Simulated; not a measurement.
## KCl (Fm-3m), small polaron or free hole

Question: is an added hole in KCl (Fm-3m) a free carrier or a small polaron? The trial puts it on a pair of Cl atoms pulled together. The model is a cell of 128 host atoms; several levels of theory are compared, with their cost.

Method: plane-wave PAW DFT, PBE0 form with 0.42 exact exchange; relaxation of all atoms of a supercell at fixed charge in a uniform background.

In doubt: the hybrid run may have settled on a false gap or state, so the values of those runs are not to be relied on; a hybrid run on one k-point, which bears on gaps, levels and energies.

### 1. Starting point

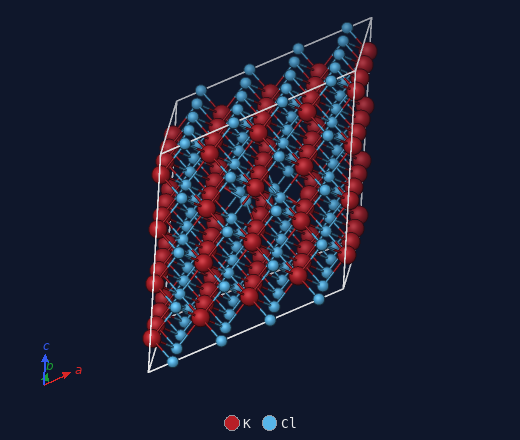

The cell as given, slightly off an axis (potassium red, chlorine blue). Some periodic images of atoms are drawn too.

The cell holds 128 atoms: 64 K and 64 Cl. Cell: a = 17.658 Å, b = 17.658 Å, c = 17.658 Å, α = 60.0°, β = 60.0°, γ = 60.0°. It derives from KCl (space group Fm-3m). Nearest the centre at fractional (0.250, 0.625, 0.375): Cl20 at 1.30 Å, Cl52 at 1.30 Å, K59 at 2.21 Å, K53 at 2.21 Å, K51 at 3.82 Å, Cl28 at 3.82 Å, Cl50 at 3.82 Å, Cl22 at 3.82 Å. The cell carries charge +1.

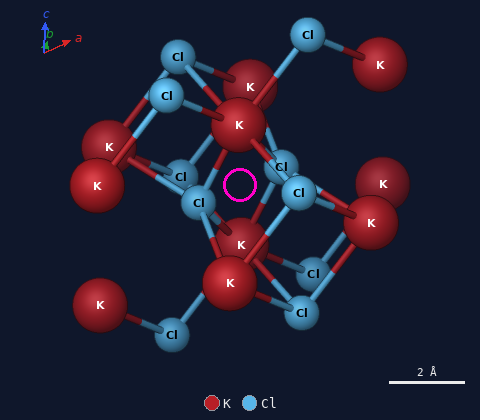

The atoms within 5 Å of the centre. A ring marks the centre wherever it is empty.

Screening for the image-charge correction: ε∞ = 2.38, ε0 = 5.25, from a response run on this crystal (DFPT, PBEsol) at that run's own cell.

The cell's shortest repeat is 17.7 Å.

The centre named in tables marks the trial (a pair of Cl atoms pulled together), and distances without another origin count from it. The distances above are those of the displaced start.

### 2. Relaxation with the hole, PBE0 (α = 0.42)

A share of exact exchange removes much of the self-interaction that would spread the carrier over the cell. Its share α is set to 1/ε∞ of the host. A carrier doesn't trap itself from the perfect lattice, where equivalent sites compete, so the atoms around the trial site start displaced and the spin starts there. The total moment is locked to that of one carrier.

The input, qp1_M1_trap.hrelax/input.yaml:

```yaml
crystal:
  lattice:
    - [0.0, 12.48592689, 12.48592689]
    - [12.48592689, 0.0, 12.48592689]
    - [12.48592689, 12.48592689, 0.0]
  atoms:
    - { symbol: K, position: [0.0, 0.0, 0.0] }
    - { symbol: Cl, position: [0.125, 0.125, 0.125] }
    - { symbol: K, position: [0.0, 0.0, 0.25] }
[... 1 atom line left out ...]
    - { symbol: K, position: [0.0, 0.0, 0.5] }
[... 6 atom lines left out ...]
    - { symbol: Cl, position: [0.125, 0.375, 0.375] }
[... 1 atom line left out ...]
    - { symbol: Cl, position: [0.125, 0.375, 0.625] }
[... 3 atom lines left out ...]
    - { symbol: Cl, position: [0.125, 0.625, 0.125] }
[... 1 atom line left out ...]
    - { symbol: Cl, position: [0.176658, 0.625, 0.375], spin: 0.5 }
    - { symbol: K, position: [0.0, 0.5, 0.5] }
    - { symbol: Cl, position: [0.125, 0.625, 0.625] }
    - { symbol: K, position: [0.0, 0.5, 0.75] }
[... 2 atom lines left out ...]
    - { symbol: Cl, position: [0.125, 0.875, 0.125] }
    - { symbol: K, position: [0.0, 0.75, 0.25] }
    - { symbol: Cl, position: [0.125, 0.875, 0.375] }
    - { symbol: K, position: [0.0, 0.75, 0.5] }
    - { symbol: Cl, position: [0.125, 0.875, 0.625] }
[... 2 atom lines left out ...]
    - { symbol: K, position: [0.25, 0.0, 0.0] }
[... 1 atom line left out ...]
    - { symbol: K, position: [0.25, 0.0, 0.25] }
[... 6 atom lines left out ...]
    - { symbol: Cl, position: [0.375, 0.375, 0.125] }
[... 1 atom line left out ...]
    - { symbol: Cl, position: [0.375, 0.375, 0.375] }
    - { symbol: K, position: [0.25, 0.25, 0.5] }
    - { symbol: Cl, position: [0.375, 0.375, 0.625] }
    - { symbol: K, position: [0.25, 0.25, 0.75] }
[... 2 atom lines left out ...]
    - { symbol: Cl, position: [0.375, 0.625, 0.125] }
    - { symbol: K, position: [0.25, 0.5, 0.25] }
    - { symbol: Cl, position: [0.323342, 0.625, 0.375], spin: 0.5 }
    - { symbol: K, position: [0.25, 0.5, 0.5] }
    - { symbol: Cl, position: [0.375, 0.625, 0.625] }
    - { symbol: K, position: [0.25, 0.5, 0.75] }
[... 1 atom line left out ...]
    - { symbol: K, position: [0.25, 0.75, 0.0] }
    - { symbol: Cl, position: [0.375, 0.875, 0.125] }
    - { symbol: K, position: [0.25, 0.75, 0.25] }
    - { symbol: Cl, position: [0.375, 0.875, 0.375] }
    - { symbol: K, position: [0.25, 0.75, 0.5] }
[... 14 atom lines left out ...]
    - { symbol: Cl, position: [0.625, 0.375, 0.375] }
    - { symbol: K, position: [0.5, 0.25, 0.5] }
[... 3 atom lines left out ...]
    - { symbol: K, position: [0.5, 0.5, 0.0] }
    - { symbol: Cl, position: [0.625, 0.625, 0.125] }
    - { symbol: K, position: [0.5, 0.5, 0.25] }
    - { symbol: Cl, position: [0.625, 0.625, 0.375] }
    - { symbol: K, position: [0.5, 0.5, 0.5] }
[... 3 atom lines left out ...]
    - { symbol: K, position: [0.5, 0.75, 0.0] }
[... 1 atom line left out ...]
    - { symbol: K, position: [0.5, 0.75, 0.25] }
[... 24 atom lines left out ...]
    - { symbol: Cl, position: [0.875, 0.625, 0.375] }
[... 1 atom line left out ...]
    - { symbol: Cl, position: [0.875, 0.625, 0.625] }
[... 5 atom lines left out ...]
    - { symbol: Cl, position: [0.875, 0.875, 0.375] }
[... 1 atom line left out ...]
    - { symbol: Cl, position: [0.875, 0.875, 0.625] }
[... 1 atom line left out ...]
    - { symbol: Cl, position: [0.875, 0.875, 0.875] }
  host:
    repeats: [4, 4, 4]
    atoms:
      - { symbol: K, position: [0.0, 0.0, 0.0] }
      - { symbol: Cl, position: [0.5, 0.5, 0.5] }
total_charge: 1
basis:
  ecutwfc: 420
  xc_grid: 2
hamiltonian:
  xc: { preset: pbe0, exx: 0.42 }
kpoints:
  mp_grid: { grid: [1, 1, 1] }
magnetization:
  spin_polarized: true
  initial_magnetization: 1
  spin_locking: { lock_magnetization: hard }
scf:
  occupations: { method: fixed }
  max_iter: 60
output:
  forces: true
  charged_corrections:
    epsilon: 2.38
    static_epsilon: 5.25
    defect_position: [0.25, 0.625, 0.375]
relax:
  f_tol: 0.03
  max_steps: 45
  random_displacement: { amplitude: 0.02, seed: 4428 }
checkpoint:
  write: "../qp1_M1_trap.hrelax.run"
  compress: false
  write_wavefunctions: true
  write_every: 100000
```

Launch:

```console
> dft run input.yaml --threads 10 --pin off --max-ram 65945MiB --backend cuda --events-out ev --progress --plain --runs-dir out
```

Numbers of over 12 decimals in the logs are rounded to 6 here.

Output:

```text
[... repeated set-up lines and file paths are left out, and long positions are rounded to six places ...]
Engine: dft, x86_64-unknown-linux-gnu
Pseudopotentials: kind: paw
Pseudopotential: K, paw, valence charge 9, recommended cutoff 420 eV (normal), K.paw
Pseudopotential: Cl, paw, valence charge 7, recommended cutoff 420 eV (normal), Cl.paw
Functional definition: unnamed
  parameter a_1 = 0.42
  exchange = (1 - a_1)*pbe_x + a_1*exact_x
  correlation = pbe_c
davidson cushion auto → on  (no smearing: the cushion is to keep the highest requested band from converging to the state above it; pin scf.eigensolver.cushion to override)
device memory: the entry about to start is reckoned to put 13.7 GiB on a device that reports 78.6 GiB free
GPU FFT provider: cuFFT
GPU libraries: cuBLAS 13.8.2, cuFFT 12.4.0, cuSOLVER 12.3.4
Crystal: 128 atoms, lattice volume = 3893.071 Å³
Basis set: ecut = 420 eV, 76321 PW (Γ), exchange–correlation on 240×240×240 points (8 copies of the dense FFT grid, shifted against one another)
Bands: 640, of which v1, the nominal top of the filled ones, is band 512 counted from 1 (511 counted from 0)
Symmetry: 1 space group operations
k-points: 1
Non-local potential: K, projectors of the file, l = 0: 3, l = 1: 2, l = 2: 2
Non-local potential: Cl, projectors of the file, l = 0: 2, l = 1: 2, l = 2: 2
PAW form: soft (Blöchl's): semilocal exchange-correlation on the pseudo side does not see the compensation charge
PAW frozen core: K, regenerated for the run's functional, and the local potential with it (the file was generated under x = pbe(κ = 0.804, μ = 0.219515), c = pbe(β = 0.066725))
PAW frozen core: Cl, regenerated for the run's functional, and the local potential with it (the file was generated under x = pbe(κ = 0.804, μ = 0.219515), c = pbe(β = 0.066725))
PAW one-centre angular grid: K, 110 points (default); XC on 64 Gauss nodes
PAW one-centre angular grid: Cl, 110 points (default); XC on 64 Gauss nodes
Initial density: superposition of atomic densities (chi_scale 0.1, normalization cell, long waves kept (reshape's long-wave potential 0.08 eV rms))
Starting moments: Σ|m| = 1 μB on 2 of 128 sites
Initial wavefunctions: pseudopotential atomic-orbital guess
GPU buffer pool allocated for 1728000 grid points (all kernels)
GPU transforms: local potential and band sums: pruned to the plane-wave sphere, on 120×120×120
Functional: x = pbe(κ = 0.804, μ = 0.219515), c = pbe(β = 0.066725), warm-up for x = 0.58 pbe(κ = 0.804, μ = 0.219515) + 0.42 exact, c = pbe(β = 0.066725)
iter 1 solved again at ethr=1.28e-2 eV; its pass at ethr=1.00e-1 eV (dr2=1.30e2 eV) is discarded
SCF iter   1: F=—  HF=-167811.486197 eV  |F-HF|=—  |Δ(HF+E_count)|=         —  Δρ=2.33e-2 (↑2.32e-2 ↓2.33e-2)  dr2=1.33e2  dr2_m=7.06e-2  M=1.000 μB ∫|m|=1.057 μB  β_m=0.30  ethr=1.28e-2  ⟨swp⟩=8.0  Hψ=7790  notcnv=0
preconditioner: auto → none  [insulator: Δε(μ)=1.321 eV  Ē_g=14.256 eV  n_scr=700 (ndim 8)  ℏωp=17.8 eV  f_vac=0.000]
SCF iter   2: F=—  HF=-167763.472741 eV  |F-HF|=—  |Δ(HF+E_count)|=    4.80e1  Δρ=9.60e-3 (↑9.37e-3 ↓9.60e-3)  dr2=2.32e1  dr2_m=4.78e-2  M=1.000 μB ∫|m|=1.047 μB  β_m=0.39  ethr=1.28e-2  ⟨swp⟩=7.0  Hψ=3249  notcnv=0
SCF iter   3: F=—  HF=-167755.798773 eV  |F-HF|=—  |Δ(HF+E_count)|=    7.67e0  Δρ=5.01e-3 (↑3.00e-3 ↓5.01e-3)  dr2=4.14e0  dr2_m=1.44e-1  M=1.000 μB ∫|m|=1.128 μB  β_m=0.56  ethr=2.27e-3  ⟨swp⟩=11.0  Hψ=4166  notcnv=0
SCF iter   4: F=—  HF=-167758.193144 eV  |F-HF|=—  |Δ(HF+E_count)|=    2.39e0  Δρ=4.74e-3 (↑2.60e-3 ↓4.74e-3)  dr2=6.79e0  dr2_m=7.26e-2  M=1.000 μB ∫|m|=1.100 μB  β_m=0.43  ethr=4.04e-4  ⟨swp⟩=11.5  Hψ=3793  notcnv=0
SCF iter   5: F=—  HF=-167756.654157 eV  |F-HF|=—  |Δ(HF+E_count)|=    1.54e0  Δρ=3.32e-3 (↑1.04e-3 ↓3.32e-3)  dr2=2.12e0  dr2_m=7.15e-2  M=1.000 μB ∫|m|=1.101 μB  β_m=0.67  ethr=4.04e-4  ⟨swp⟩=4.0  Hψ=3203  notcnv=0
SCF iter   6: F=—  HF=-167756.150819 eV  |F-HF|=—  |Δ(HF+E_count)|=   5.03e-1  Δρ=1.68e-3 (↑2.79e-4 ↓1.68e-3)  dr2=4.20e-1  dr2_m=2.74e-2  M=1.000 μB ∫|m|=1.094 μB  β_m=0.73  ethr=2.07e-4  ⟨swp⟩=6.0  Hψ=3332  notcnv=0
SCF iter   7: F=—  HF=-167756.246686 eV  |F-HF|=—  |Δ(HF+E_count)|=   9.59e-2  Δρ=3.91e-3 (↑2.10e-4 ↓3.91e-3)  dr2=2.44e0  dr2_m=1.30e-1  M=1.000 μB ∫|m|=1.151 μB  β_m=0.53  ethr=4.10e-5  ⟨swp⟩=5.0  Hψ=3361  notcnv=0  recentre
SCF iter   8: F=—  HF=-167756.149506 eV  |F-HF|=—  |Δ(HF+E_count)|=   9.72e-2  Δρ=1.54e-3 (↑1.06e-4 ↓1.54e-3)  dr2=3.40e-1  dr2_m=2.20e-2  M=1.000 μB ∫|m|=1.090 μB  β_m=0.44  ethr=4.10e-5  ⟨swp⟩=4.0  Hψ=3078  notcnv=0
SCF iter   9: F=—  HF=-167756.120600 eV  |F-HF|=—  |Δ(HF+E_count)|=   2.89e-2  Δρ=1.11e-3 (↑4.99e-5 ↓1.11e-3)  dr2=1.84e-1  dr2_m=1.15e-2  M=1.000 μB ∫|m|=1.084 μB  β_m=0.51  ethr=3.32e-5  ⟨swp⟩=3.0  Hψ=2824  notcnv=0
SCF iter  10: F=—  HF=-167756.149770 eV  |F-HF|=—  |Δ(HF+E_count)|=   2.92e-2  Δρ=3.56e-3 (↑4.06e-5 ↓3.56e-3)  dr2=1.94e0  dr2_m=1.12e-1  M=1.000 μB ∫|m|=1.135 μB  β_m=0.36  ethr=1.80e-5  ⟨swp⟩=4.0  Hψ=2971  notcnv=0  recentre
SCF iter  11: F=—  HF=-167756.111385 eV  |F-HF|=—  |Δ(HF+E_count)|=   3.84e-2  Δρ=6.33e-4 (↑2.77e-5 ↓6.33e-4)  dr2=5.96e-2  dr2_m=3.72e-3  M=1.000 μB ∫|m|=1.075 μB  β_m=0.53  ethr=1.80e-5  ⟨swp⟩=3.0  Hψ=2829  notcnv=0
[...]
relax step   1: F+E_penalty+E_count = -167984.94860109 eV  Δ(F+E_penalty+E_count) = +0.000e0 eV  max|allowed force component| = 2.720e0 eV/Å  Δτ_max = 0.0000 Å  (33 SCF iters, accepted)
[...]
relax step   2: F+E_penalty+E_count = -167986.11936105 eV  Δ(F+E_penalty+E_count) = -1.171e0 eV  max|allowed force component| = 1.105e0 eV/Å  Δτ_max = 0.1949 Å  (9 SCF iters, dr2 threshold 1.00e-4 eV, accepted)
relax step   3: F+E_penalty+E_count = -167986.62252994 eV  Δ(F+E_penalty+E_count) = -5.032e-1 eV  max|allowed force component| = 2.478e-1 eV/Å  Δτ_max = 0.1975 Å  (10 SCF iters, dr2 threshold 7.64e-5 eV, accepted)
relax step   4: F+E_penalty+E_count = -167986.71829498 eV  Δ(F+E_penalty+E_count) = -9.577e-2 eV  max|allowed force component| = 4.967e-2 eV/Å  Δτ_max = 0.1014 Å  (13 SCF iters, dr2 threshold 3.84e-6 eV, accepted)
relax step   5: F+E_penalty+E_count = -167986.67399713 eV  Δ(F+E_penalty+E_count) = +4.430e-2 eV  max|allowed force component| = 1.836e-1 eV/Å  Δτ_max = 0.1562 Å  (16 SCF iters, rejected (line search))
relax step   6: F+E_penalty+E_count = -167986.72572330 eV  Δ(F+E_penalty+E_count) = -7.428e-3 eV  max|allowed force component| = 4.998e-2 eV/Å  Δτ_max = 0.0781 Å  (15 SCF iters, accepted)
[...]
relax step   7: F+E_penalty+E_count = -167986.73000189 eV  Δ(F+E_penalty+E_count) = -4.279e-3 eV  max|allowed force component| = 1.019e-2 eV/Å  Δτ_max = 0.0600 Å  (15 SCF iters, accepted)
hybrid SCF converged: 3 outer / 15 inner (+0 warm-up), last move |dexx| = 1.97e-8 eV, tail = 4.20e-8 eV
Magnetization: 1.0000 μB (512.0000 up, 511.0000 down)
Absolute magnetization: 1.1320 μB (∫|ρ↑−ρ↓|, with the PAW one-centre terms)
Spin contamination: 0.0072 ħ² per cell (⟨S²⟩ above its minimum at these occupations)
Per-site moments (μB) at R_I (Å): [(1.154182950012106e-6, 1.259403), (-3.3103611866731773e-7, 1.282760), (-1.4987135615630068e-6, 1.275026), [... 125 left out ...]
Free energy (F): -167986.730002 eV
Harris-Foulkes:  -167986.730002 eV  (|F-HF|=1.05e-8)
Internal energy: -167986.730002 eV  (E = F + TS)
E sigma→0 (E₀):  -167986.730002 eV
Fermi energy:    -1.296660 (↑ -1.296674, ↓ -1.296660) eV
--- Per-component energies (eV) ---
  E_band       = -11790.398333
  E_kinetic    = 26653.071593
  E_local      = -52944.798932  (includes V_loc(G=0)·N_el)
  E_nonlocal   = 2613.257805
  E_hartree    = 17785.029607
  E_xc         = -9549.141991
  E_vxc        = -11321.137803  (∫ρ·V_xc dr)
  E_exx        = -4963.198827  (= α·E_x^exact, valence–valence)
  E_paw        = -93518.056396  (= ΣΔE_a)
  E_vpaw       = -2434.458044  (= ΣTr[D̂ρ^β])
  E_aug_tail   = 0.005509  (compensation charges beyond the density's cutoff)
  E_ewald      = -54037.649016
  E_core_change = -25.249355  (= ΣΔE_core)
  E_smearing   = -0.000000  (= −TS)
  E_closure    = 0.000002  (closes the sum)
  E_deformation_potential = 10.165065  (in the stress; not in F)
  Σ components = -167986.730002   (vs F -167986.730002, Δ=0.00e0)
--- Forces (eV/Å), atoms counted from 1 ---
  atom   1  K      0.00021645     0.00265974    -0.00053833
  atom   2  Cl     0.00010847    -0.00121665     0.00164991
  [... 17 atoms left out ...]
  atom  20  Cl    -0.00079751     0.01019519     0.00919507
  [... 7 atoms left out ...]
  atom  28  Cl     0.00101178    -0.00048019     0.00388505
  [... 15 atoms left out ...]
  atom  44  Cl     0.00080164     0.00260342    -0.00044775
  [... 5 atoms left out ...]
  atom  50  Cl    -0.00110340    -0.00012149     0.00371825
  atom  51  K      0.00354244     0.00032029     0.00049274
  atom  52  Cl    -0.00151168    -0.00165422    -0.00221141
  atom  53  K     -0.00086209     0.00082586     0.00125106
  [... 5 atoms left out ...]
  atom  59  K      0.00015373     0.00187817     0.00069936
  [... 1 atom left out ...]
  atom  61  K     -0.00319342    -0.00141161    -0.00130841
  [... 21 atoms left out ...]
  atom  83  K      0.00351794    -0.00089096    -0.00163575
  [... 45 atoms left out ...]
  max |Σ_I F_I| component: 3.03e-4 eV/Å
--- Charged-cell corrections in eV (Makov–Payne, q = +1.000 e, ε = 5.250) ---
  F (periodic)     = -167986.730002  (uncorrected; the corrections below are reported, never added to it)
  E_corr1          = +0.251790  (monopole, q²α_M/2εL)
  F Makov-Payne    = -167986.478212  (F + E_corr1; no measured alignment; for a localised charge, not one spread in a band: unchecked)
  no potential alignment in this run, which stands beside a crystal: run the host's input off dft write-host-input, and read the two finished runs by dft place-levels (neither reads a slab, a wire or a sheet, whose cell leaves a vacuum)
--- Band table (eV) ---
  k-point 0 ↑: bands = ["-32.1921", "-32.1910", "-32.1859", "-32.1848", [... 573 left out ...] "10.2295", "10.3144", "10.3164", "10.3437"]
  k-point 0 ↓: bands = ["-32.1916", "-32.1905", "-32.1853", "-32.1842", [... 573 left out ...] "10.2363", "10.3223", "10.3336", "10.3527"]
  guard bands above this table: 59 of the run's 640 bands. The solve was not asked for them (output.publish_guard_bands: true or output.eigenvalues: true publishes all)
--- Relaxed structure (7 steps of the walk, 6 accepted, 0 SCFs on fresh bases) ---
  F+E_penalty+E_count = -167986.73000189 eV   max|allowed force component| = 1.019e-2 eV/Å
  atoms:
    - { symbol: K, position: [-0.004188, 0.003398, -0.003507] }
    - { symbol: Cl, position: [0.125488, 0.125106, 0.123862] }
    [... 17 atoms left out ...]
    - { symbol: Cl, position: [0.175141, 0.625047, 0.374931] }
    [... 7 atoms left out ...]
    - { symbol: Cl, position: [0.126070, 0.877946, 0.369670] }
    [... 15 atoms left out ...]
    - { symbol: Cl, position: [0.373829, 0.371990, 0.380180] }
    [... 5 atoms left out ...]
    - { symbol: Cl, position: [0.373760, 0.630257, 0.121975] }
    - { symbol: K, position: [0.257837, 0.497180, 0.247148] }
    - { symbol: Cl, position: [0.323064, 0.625072, 0.374951] }
    - { symbol: K, position: [0.249793, 0.470669, 0.529281] }
    [... 5 atoms left out ...]
    - { symbol: K, position: [0.249791, 0.779367, 0.220552] }
    [... 1 atom left out ...]
    - { symbol: K, position: [0.242117, 0.752770, 0.502705] }
    [... 21 atoms left out ...]
    - { symbol: K, position: [0.497663, 0.497231, 0.247145] }
    [... 45 atoms left out ...]
```

Wall time 4.2 min (1 × NVIDIA H100 80GB HBM3 with 10 threads of AMD EPYC 7R13 (Zen 3), shared host); peak memory 5.2 GiB.

Step by step:

| step | energy less that of the first step (eV) | largest force component (eV/Å) |
| --- | --- | --- |
| 1 | 0.0000 | 2.7201 |
| 2 | -1.1708 | 1.1054 |
| 3 | -1.6739 | 0.2478 |
| 4 | -1.7697 | 0.0497 |
| 5 | -1.7254 | 0.1836 |
| 6 | -1.7771 | 0.0500 |
| 7 | -1.7814 | 0.0102 |

Relaxation step 5 was tried and not accepted.

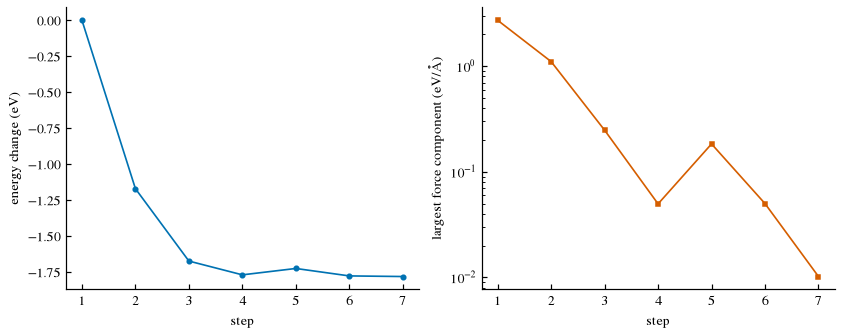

Energy and largest force along the relaxation.

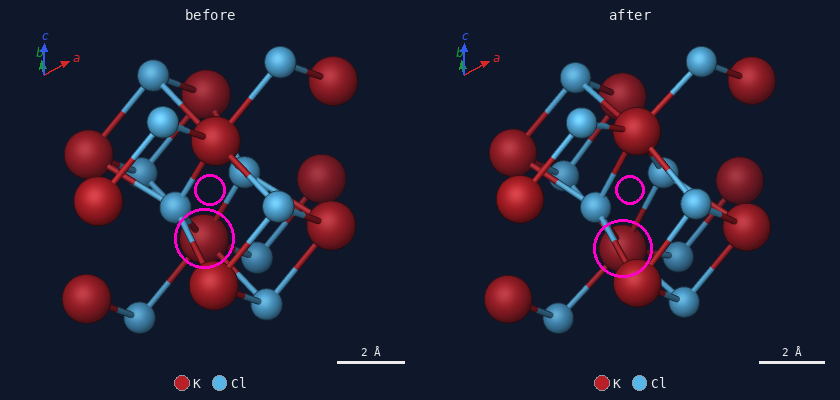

Before and after: the atoms that start within 5 Å of the centre. K59, which moves most, is ringed if it is among them. A ring with no atom in it marks the empty centre.

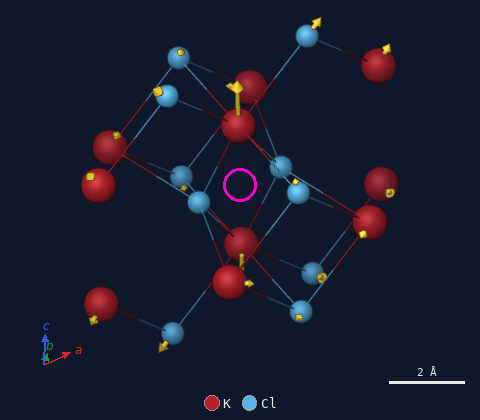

Displacements in the relaxation from the typed sites near the centre, exaggerated; the longest in the cell stands for 0.52 Å. A ring marks the centre wherever it is empty.

The atoms that moved most (Å, from the sites as typed, ahead of the random displacement):

| atom | dx | dy | dz | length |
| --- | --- | --- | --- | --- |
| K59 | 0.000 | -0.369 | 0.364 | 0.519 |
| K53 | 0.000 | 0.364 | -0.369 | 0.518 |
| Cl26 | 0.000 | -0.164 | 0.007 | 0.164 |
| Cl14 | 0.000 | 0.007 | -0.164 | 0.164 |
| Cl58 | 0.000 | -0.005 | 0.162 | 0.162 |
| Cl46 | 0.000 | 0.162 | -0.005 | 0.162 |
| K85 | 0.000 | 0.132 | -0.036 | 0.137 |
| K91 | 0.000 | -0.036 | 0.130 | 0.135 |

The moves above count from the input, in which the atoms at the trial site were already displaced.

The atoms nearest to the centre after the run:

| atom | distance (Å) |
| --- | --- |
| Cl52 | 1.290 |
| Cl20 | 1.322 |
| K53 | 2.725 |
| K59 | 2.726 |
| K61 | 3.828 |
| K83 | 3.830 |
| K29 | 3.830 |
| K51 | 3.832 |
| Cl22 | 3.841 |
| Cl28 | 3.842 |
| Cl50 | 3.843 |
| Cl44 | 3.843 |

Largest moments: 0.42 μB on Cl52, 0.42 μB on Cl20 and 0.00 μB on K53. The sizes of the moments in the atoms' spheres add to about 0.9 μB, shared by 2.0 atoms in effect, 99 % of it within 3.2 Å of the largest: the carrier is localised at or next to the trial site.

(Part 1 of 2 ends here.)

[Logs are printed without paths, hosts, clocks, repeated set-up lines and the standing remarks that a program may print on its own settings, such as how far it seeks lower states.]

[Hosts, paths, dates, database ids (printed as entryN), source tags and the programs' standing remarks are cut or masked in the printed files.]

[For some hosts the program warned that the k-mesh of the response run may be too coarse for force constants and the static dielectric constant; such warnings are not shown here.]
